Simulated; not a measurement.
**Band-structure calculation of LuRh$_{2}$Si$_{2}$**

- system: LuRh$_{2}$Si$_{2}$ (5 atoms in the cell)
- method: DFT PBEsol, scalar-relativistic, plane waves, PAW, no spin polarisation

The structure derives from an entry of the Crystallography Open Database.

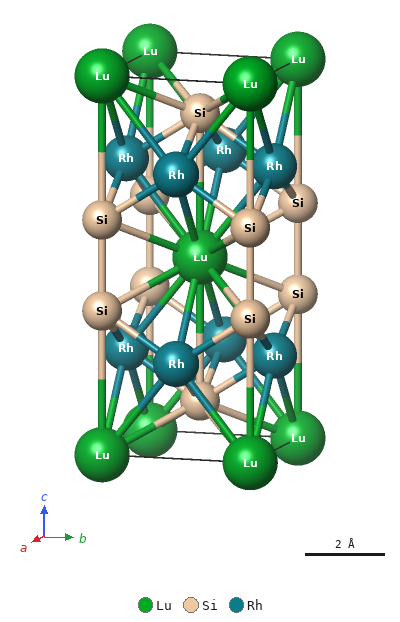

Fig. 1: The structure (ball-and-stick view of the cell 2 times as large as that of the calculation, set on its symmetry axes, seen slightly off an axis).

**Input file**
```yaml
crystal:
  lattice:
    - [-1.9912333784, 1.9912333784, 4.9164251317]
    - [1.9912333784, -1.9912333784, 4.9164251317]
    - [1.9912333784, 1.9912333784, -4.9164251317]
  atoms:
    - { symbol: Lu, position: [0.0, 0.0, 0.0] }
    - { symbol: Si, position: [0.3797786894, 0.3797786894, 0.0] }
    - { symbol: Si, position: [0.6202213106, 0.6202213106, 0.0] }
    - { symbol: Rh, position: [0.75, 0.25, 0.5] }
    - { symbol: Rh, position: [0.25, 0.75, 0.5] }
basis:
  ecutwfc: 420
kpoints:
  mp_grid: { grid: [12, 12, 12] }
  band_path:
    path:
      - [[0.0, 0.0, 0.0], [0.0, 0.0, 0.5], [0.25, 0.25, 0.25], [0.0, 0.5, 0.0], [0.0, 0.0, 0.0], [0.5, 0.5, -0.5], [0.29100959, 0.70899041, -0.29100959]]
      - [[-0.29100959, 0.29100959, 0.29100959], [0.0, 0.0, 0.0]]
      - [[0.0, 0.0, 0.5], [-0.08201919, 0.08201919, 0.5]]
      - [[0.5, 0.5, -0.08201919], [0.5, 0.5, -0.5]]
    npoints: 14
hamiltonian:
  xc: pbesol
scf:
  occupations: { method: gaussian, width: 0.1 }
  n_extra_bands: 12
output:
  forces: true
  stress: true
  eigenvalues: true
  populations: true
  dos: { projected: true, de: 0.02, nscf_kmesh: { grid: [18, 18, 18] } }
  bader: true
  write_density: true
  write_potential: true
  elf: true
  volumetric_format: npy
```

Machine: 2 threads of AMD EPYC (Zen 3), 189 GiB of memory available, shared host.

Run as:
```bash
dft run input.yaml --threads 2 --pin off --max-ram 5120MiB --backend cpu --events-out ev --progress --plain --runs-dir out
```

**Output**
```
Lu: projections on atomic orbitals take those of the free atom [Kr 4d10] 4f14 5s2 5p6 5d1 6s2, of charge +0.00 (hamiltonian.pseudopotentials.projection_atoms); the dataset's partial waves leave at most 5.1e-5 of an orbital's norm unspanned inside its sphere
scf.n_extra_bands = 12 over 34 filled bands (N_el = 67.0): the run solves 46 bands
Engine: dft, x86_64-unknown-linux-gnu
Pseudopotentials: kind: paw
Pseudopotential: Lu, paw, valence charge 25, recommended cutoff 420 eV (normal), Lu.paw
Pseudopotential: Si, paw, valence charge 4, recommended cutoff 420 eV (normal), Si.paw
Pseudopotential: Rh, paw, valence charge 17, recommended cutoff 420 eV (normal), Rh.paw
Functional definition: PBEsol
  exchange = pbesol_x
  correlation = pbesol_c
Crystal: 5 atoms, lattice volume = 77.975 Å³
Basis set: ecut = 420 eV, 1517 PW (Γ), exchange–correlation on 80×80×80 points (8 copies of the dense FFT grid, shifted against one another)
Bands: 46, of which v1, the nominal top of the filled ones, is band 34 counted from 1 (33 counted from 0)
Symmetry: 16 space group operations
Space group: I4/mmm (ITA 139), of the structure as read, at distance tolerance 4.3e-5 Å
k-points: 163 of 1728
Non-local potential: Lu, projectors of the file, l = 0: 3, l = 1: 2, l = 2: 2, l = 3: 3
Non-local potential: Si, projectors of the file, l = 0: 2, l = 1: 2, l = 2: 2
Non-local potential: Rh, projectors of the file, l = 0: 3, l = 1: 2, l = 2: 2, l = 3: 1
PAW form: soft (Blöchl's): semilocal exchange-correlation on the pseudo side does not see the compensation charge
PAW frozen core: Lu, regenerated for the run's functional, and the local potential with it (the file was generated under x = pbe(κ = 0.804, μ = 0.2195149727645171), c = pbe(β = 0.06672455060314922))
PAW frozen core: Si, regenerated for the run's functional, and the local potential with it (the file was generated under x = pbe(κ = 0.804, μ = 0.2195149727645171), c = pbe(β = 0.06672455060314922))
PAW frozen core: Rh, regenerated for the run's functional, and the local potential with it (the file was generated under x = pbe(κ = 0.804, μ = 0.2195149727645171), c = pbe(β = 0.06672455060314922))
PAW one-centre angular grid: Lu, 590 points (default); XC on 64 Gauss nodes
PAW one-centre angular grid: Si, 110 points (default); XC on 64 Gauss nodes
PAW one-centre angular grid: Rh, 590 points (default); XC on 64 Gauss nodes
Initial density: superposition of atomic densities (neutral atoms: chi_scale 0, normalization atom), corrected by the library's trained network
Initial wavefunctions: pseudopotential atomic-orbital guess
Functional: x = pbesol(κ = 0.804, μ = 0.12345679012345678), c = pbesol(β = 0.046)
SCF iter   1: F=—  HF=-28537.632275 eV  |F-HF|=—  |Δ(HF+E_count)|=         —  Δρ=5.94e-3  dr2=3.39e-2  ethr=1.77e-3  ⟨swp⟩=7.1  Hψ=36616  notcnv=0  defer=211
preconditioner: auto → Kerker (q_TF=auto, 2.660 Å⁻¹)  [metal: Δε(μ)=0.006 eV  Ē_g=12.028 eV  σ=0.100 eV  W_gap=0.03  n_scr=32 (ndim 8)  ℏωp=29.4 eV  f_vac=0.000  D(μ)=1.96/eV (n_scr^D=10)]
SCF iter   2: F=—  HF=-28537.622502 eV  |F-HF|=—  |Δ(HF+E_count)|=   9.77e-3  Δρ=2.96e-3  dr2=1.03e-2  ethr=5.07e-5  ⟨swp⟩=2.0  Hψ=13984  notcnv=0  defer=272
SCF iter   3: F=—  HF=-28537.621673 eV  |F-HF|=—  |Δ(HF+E_count)|=   8.29e-4  Δρ=1.05e-3  dr2=9.00e-4  ethr=1.54e-5  ⟨swp⟩=2.0  Hψ=9895  notcnv=0  defer=272
SCF iter   4: F=—  HF=-28537.621003 eV  |F-HF|=—  |Δ(HF+E_count)|=   6.70e-4  Δρ=6.95e-4  dr2=6.70e-4  ethr=1.34e-6  ⟨swp⟩=3.0  Hψ=12339  notcnv=0  defer=272
SCF iter   5: F=—  HF=-28537.620825 eV  |F-HF|=—  |Δ(HF+E_count)|=   1.78e-4  Δρ=4.63e-4  dr2=2.27e-4  ethr=1.00e-6  ⟨swp⟩=2.1  Hψ=12630  notcnv=0  defer=288
SCF iter   6: F=—  HF=-28537.620793 eV  |F-HF|=—  |Δ(HF+E_count)|=   3.19e-5  Δρ=1.33e-4  dr2=1.80e-5  ethr=3.39e-7  ⟨swp⟩=2.1  Hψ=11623  notcnv=0  defer=297
SCF iter   7: F=—  HF=-28537.620788 eV  |F-HF|=—  |Δ(HF+E_count)|=   5.42e-6  Δρ=2.19e-5  dr2=3.96e-7  ethr=2.69e-8  ⟨swp⟩=2.0  Hψ=12090  notcnv=0  defer=297
SCF iter   8: F=—  HF=-28537.620788 eV  |F-HF|=—  |Δ(HF+E_count)|=   8.65e-8  Δρ=1.45e-5  dr2=1.95e-7  ethr=1.49e-10  ⟨swp⟩=18.4  Hψ=87023  notcnv=0
SCF iter   9: F=-28537.620788 eV  HF=-28537.620788 eV  |F-HF|=1.95e-8  |Δ(HF+E_count)|=   3.15e-8  Δρ=5.39e-6  dr2=1.97e-8  ethr=1.49e-10  ⟨swp⟩=10.4  Hψ=55658  notcnv=0
SCF 1 converged in 9 iterations: F = -28537.620788 eV  dr2 = 1.97e-8
  greatest PAW one-centre occupation: 1.000 electrons in one spin orbital (limit 2), on the Rh atom at site 4 (counted from 0), in its partial waves of l = 0
```

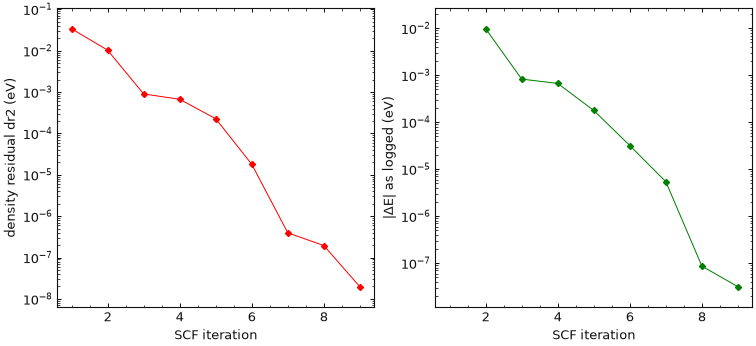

Fig. 2: Convergence of the self-consistent field: density residual dr2 and size of the energy change against the SCF iteration. The residual falls at every step.

```
NSCF: frozen V_eff on 130 k-points
NSCF: frozen V_eff on 480 k-points
SCF converged after 9 iterations
Free energy (F): -28537.620788 eV
Harris-Foulkes:  -28537.620788 eV  (|F-HF|=1.95e-8)
Internal energy: -28537.610642 eV  (E = F + TS)
E sigma→0 (E₀):  -28537.615715 eV
Entropy (-TS):   -0.010146 eV (-2.029 meV/atom)
Fermi energy:    16.930334 eV
--- Per-component energies (eV) ---
  E_band       = -201.922659
  E_kinetic    = 1660.321162
  E_local      = -10936.963034  (includes V_loc(G=0)·N_el)
  E_nonlocal   = 1343.461475
  E_hartree    = 4423.234716
  E_xc         = -774.100526
  E_vxc        = -916.358373  (∫ρ·V_xc dr)
  E_paw        = -15300.937248  (= ΣΔE_a)
  E_vpaw       = -198.846385  (= ΣTr[D̂ρ^β])
  E_aug_tail   = 0.001796  (compensation charges beyond the density's cutoff)
  E_ewald      = -8954.436673
  E_core_change = 1.807688  (= ΣΔE_core)
  E_smearing   = -0.010146  (= −TS)
  E_closure    = -0.000000  (closes the sum)
  Σ components = -28537.620788   (vs F -28537.620788, Δ=0.00e0)
--- Forces (eV/Å), atoms counted from 1 ---
  atom   1  Lu     0.00000000     0.00000000     0.00000000
  atom   2  Si     0.00000000    -0.00000000     0.00498277
  atom   3  Si     0.00000000    -0.00000000    -0.00498277
  atom   4  Rh     0.00000000     0.00000000     0.00000000
  atom   5  Rh    -0.00000000    -0.00000000     0.00000000
  max |Σ_I F_I| component: 3.99e-17 eV/Å
--- Stress (GPa, compression-positive) ---
        0.021631       0.000000       0.000000
        0.000000       0.021631       0.000000
        0.000000       0.000000       0.001035
  P = ⅓ Tr σ = 0.0148 GPa (0.148 kbar)
--- Band table (eV; the first three rows and the last of 163) ---
  k-point 0: bands = ["-61.8483", "-61.8048", "-39.1460", "-29.9401", "-29.9401", "-29.7378", "-29.7081", "-29.7081", "-29.6827", "-9.8318", "-9.8318", "-9.8261", "5.6464", "8.9158", "10.3039", "11.7383", "11.7383", "11.9088", "12.0333", "12.0500", "12.0500", "12.0709", "12.0852", "12.2729", "12.2729", "13.5709", "14.3585", "14.3585", "14.8082", "14.9676", "15.6906", "16.1494", "16.1494", "16.4692", "17.0340", "19.1436", "19.1436", "19.9489", "20.3258", "21.2248", "23.0738", "23.2485", "23.2485", "24.3658", "26.4193", "26.4973"]
  k-point 1: bands = ["-61.8468", "-61.8063", "-39.1458", "-29.9423", "-29.9233", "-29.7359", "-29.7261", "-29.7066", "-29.6845", "-9.8369", "-9.8358", "-9.8253", "5.7782", "8.9687", "10.4392", "11.5921", "11.8016", "11.9896", "12.0336", "12.0514", "12.0527", "12.0663", "12.0868", "12.2623", "12.2907", "13.3153", "14.2309", "14.6394", "14.7040", "14.9645", "15.5460", "15.6653", "16.1202", "16.3615", "17.3336", "18.1938", "19.4719", "20.2570", "20.7931", "21.9596", "22.5079", "22.8560", "23.9164", "25.0277", "25.6030", "26.1307"]
  k-point 2: bands = ["-61.8428", "-61.8102", "-39.1453", "-29.9482", "-29.8771", "-29.7749", "-29.7306", "-29.7024", "-29.6893", "-9.8502", "-9.8469", "-9.8233", "6.1425", "9.1079", "10.7614", "11.2946", "11.9427", "12.0341", "12.0500", "12.0500", "12.0552", "12.0812", "12.0902", "12.3798", "12.3958", "12.9954", "13.6177", "14.5680", "14.8427", "14.9917", "15.0761", "15.2008", "16.0432", "16.1436", "17.3959", "17.6427", "20.2642", "20.4554", "21.1852", "21.7498", "22.8852", "23.6497", "24.0101", "24.3799", "25.0319", "25.8970"]
  k-point 162: bands = ["-61.8483", "-61.8048", "-39.1461", "-29.9402", "-29.9402", "-29.7372", "-29.7081", "-29.7081", "-29.6825", "-9.8354", "-9.8305", "-9.8305", "6.7293", "7.3821", "10.3977", "11.8333", "11.9210", "11.9210", "11.9733", "12.0230", "12.0230", "12.0646", "12.0746", "12.0746", "12.1944", "12.9476", "13.6941", "14.0213", "14.0213", "15.7207", "16.4356", "16.4356", "16.7615", "17.0339", "18.5030", "19.5570", "20.5597", "20.8041", "20.8041", "21.5121", "22.4364", "22.4364", "22.6979", "23.1245", "23.1245", "23.4001"]
--- Löwdin populations: 5 sites ---
  site symbol       q [e]
     0     Lu     24.7308
     1     Si      4.0804
     2     Si      4.0804
     3     Rh     16.8420
     4     Rh     16.8420
  spilling = 0.006332 (of n_electrons = 67.000000)
--- Bader charges: 5 sites ---
  site symbol  charge [e]  shift [e]
     0     Lu      1.6261     0.0000
     1     Si      0.2851     0.0078
     2     Si      0.2851     0.0078
     3     Rh     -1.0981     0.0078
     4     Rh     -1.0981     0.0078
  estimated error of the sums over rays = 8.6e-4 e
```

**File bader_charges.tsv**
```
# site	symbol	x_ang	y_ang	z_ang	partial_charge_e	electrons	volume_ang3	relative_density_drop	shared_charge_e	partial_wave_shift_e
# quadrature_error_electrons = 8.6e-4
0	Lu	0.0000	0.0000	0.0000	1.62608	69.37392	14.50	-	1.62608	0.00000
1	Si	0.0000	0.0000	3.7343	0.28512	13.71488	13.34	-	0.28512	0.00785
2	Si	0.0000	0.0000	6.0985	0.28507	13.71493	13.34	-	0.28507	0.00785
3	Rh	0.0000	1.9912	2.4582	-1.09813	46.09813	18.39	-	-1.09813	0.00785
4	Rh	1.9912	0.0000	2.4582	-1.09813	46.09813	18.39	-	-1.09813	0.00785
```

**File populations.tsv**
```
# site	symbol	l	j	q
# orbitals = lowdin
# n_electrons = 67.000000
# spilling = 0.006332
# projection_atom_Lu: [Kr 4d10] 4f14 5s2 5p6 5d1 6s2
0	Lu	0_5S	-	1.983600
0	Lu	0_6S	-	0.500276
0	Lu	1_5P	-	5.988576
0	Lu	2_5D	-	2.268175
0	Lu	3_4F	-	13.990182
1	Si	0_3S	-	1.192484
1	Si	1_3P	-	2.887941
2	Si	0_3S	-	1.192484
2	Si	1_3P	-	2.887941
3	Rh	0_4S	-	1.976130
3	Rh	0_5S	-	0.514607
3	Rh	1_4P	-	5.982750
3	Rh	2_4D	-	8.368555
4	Rh	0_4S	-	1.976130
4	Rh	0_5S	-	0.514607
4	Rh	1_4P	-	5.982750
4	Rh	2_4D	-	8.368555
```

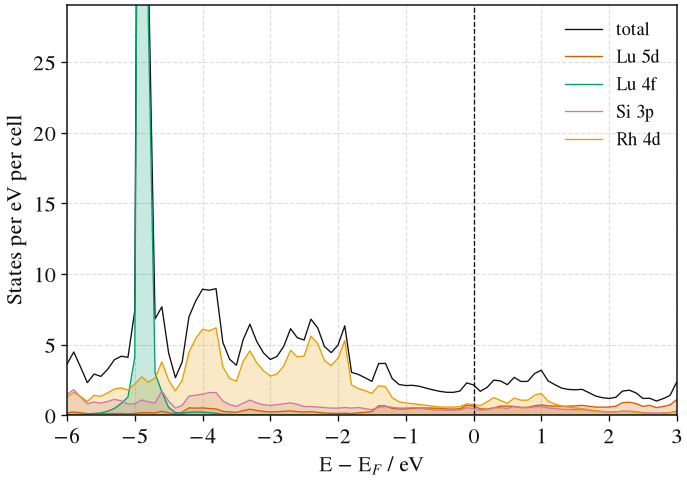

Fig. 3: Density of states (projected on Löwdin-orthogonalised atomic shells), with energies from the Fermi level. There are states at the Fermi level: a metal at this level of theory.

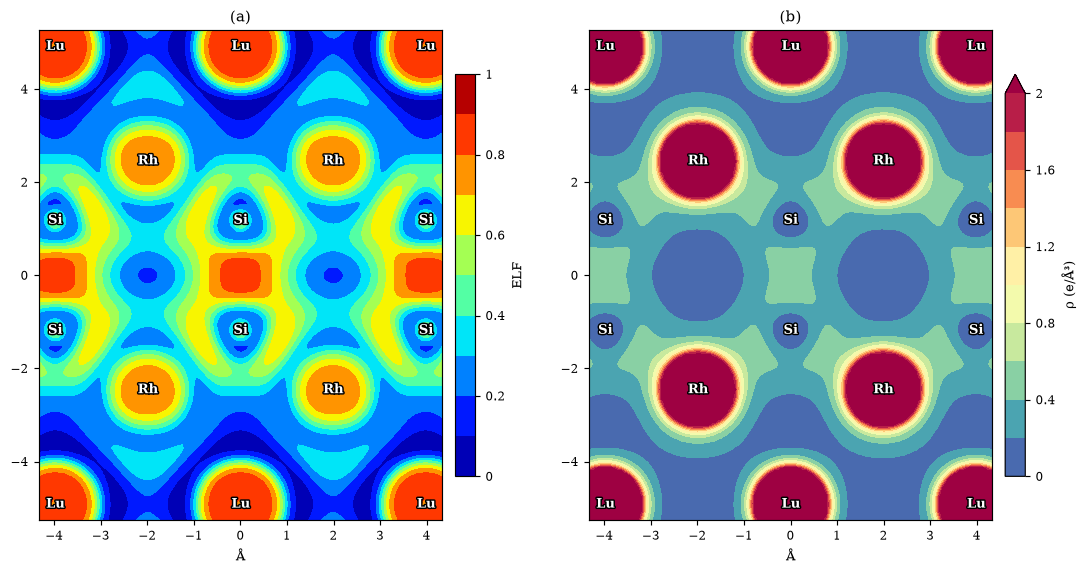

Fig. 4: (a) ELF; (b) valence electron density on the (010) plane of the conventional cell. The section cuts through Lu, Si and Rh sites. Si–Si (2.36 Å): ρ is about 0.5 e/Å³ halfway, a local maximum along the line; the ELF peaks at about 0.85 between the atoms, which marks localised, shared-pair bonding. Si–Rh (2.37 Å): ρ is about 0.58 e/Å³ halfway; the ELF is about 0.40 at the midpoint. Lu–Rh (3.16 Å): the density is about 0.18 e/Å³ at the midpoint; the ELF is about 0.25 at the midpoint; no shared electron pair. Away from the nuclei the density in this plane falls to 0.09 e/Å³ at its lowest. The strong features right at Lu and Rh lie inside the PAW spheres (semicore, d or f shells) and say nothing about bonding. Core electrons are frozen (PAW), so the fields are smoothed inside the atomic spheres.

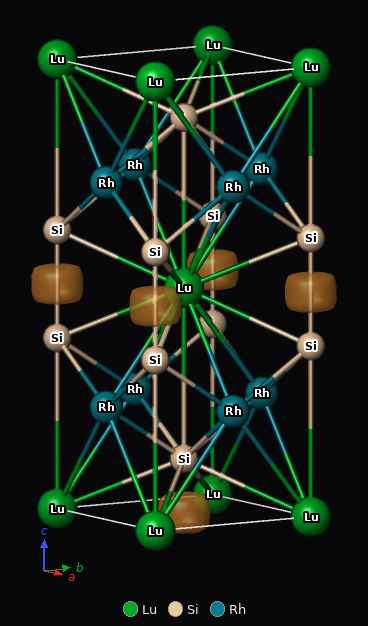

Fig. 5: Isosurface of the ELF at 0.75 (orange), seen at an oblique angle. Core shells and regions of very low density are left out. Sticks mark near contacts. The outline is the cell set on symmetry axes. Values along the shortest contacts: Si–Si (2.36 Å): the ELF peaks at about 0.85 between the atoms, which marks localised, shared-pair bonding. Si–Rh (2.37 Å): the ELF is about 0.40 at the midpoint.

**Summary**

- outcome: converged
- space group (tolerance 0.01 Å): I4/mmm (139)
- electrons treated: 67
- free energy: −28537.6208 eV
- Fermi energy: 16.930 eV
- gap on the k-point mesh: none (metallic)
- pressure: 0.01 GPa
- largest force (length of the vector): 0.005 eV/Å
- wall time: 2.3 min (CPU time 4.4 min)
- peak memory: 1.2 GiB
